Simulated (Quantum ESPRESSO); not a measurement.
# Bands of MgH₂ along high-symmetry lines

MgH₂, tetragonal, space group P4₂/mnm (No. 136); a = 4.517 Å and c = 3.020 Å. The plot shows bands taken from a PBE calculation by Quantum ESPRESSO (a plane-wave cutoff of 1034 eV). Dots are the computed points. Zero is the top of the valence band.

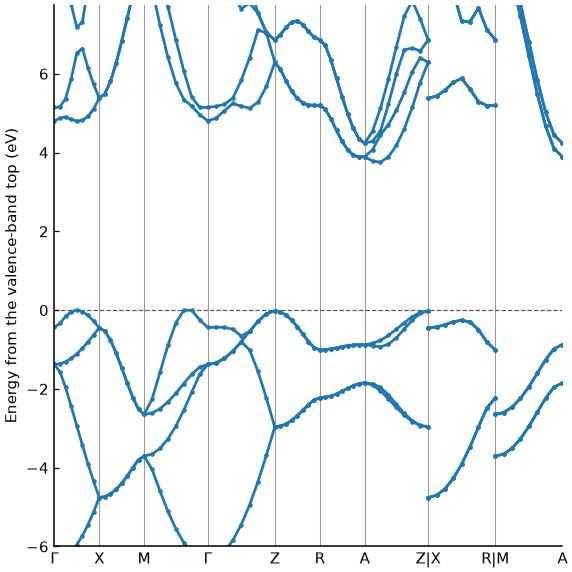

## Read from the plot

1. Where on the path is the highest filled state?
2. Where does the lowest empty state lie?
3. Is the gap on this path direct, and how large is it?

## Answers

1. Between X and Γ (about 50 % of the way from X). Another maximum, between Γ and M (about 38 % of the way from Γ), lies only 3 meV lower.
2. Between A and Z (about 25 % of the way from A).
3. Indirect, 3.76 eV; the smallest vertical gap is 4.52 eV.

PBE as a rule gives too small a gap, so the measured one is probably larger.

Measured cost of this study's runs, whether or not they are used above (Quantum ESPRESSO's pw.x, PBE, MgH2, 6 atoms, cutoff 76 Ry), all on 4 MPI ranks of Intel Xeon Platinum 8259CL at 2.50GHz (Skylake/Cascade Lake), shared host:

| run | k-mesh | wall time |
| --- | --- | --- |
| SCF | 4×4×6 | 8.5 s |
| bands at fixed density | – | 7 s |

Each time is that of one step. Some steps read the files of earlier runs, which need not all be listed here.

[This study's Quantum ESPRESSO runs used version 7.5.]
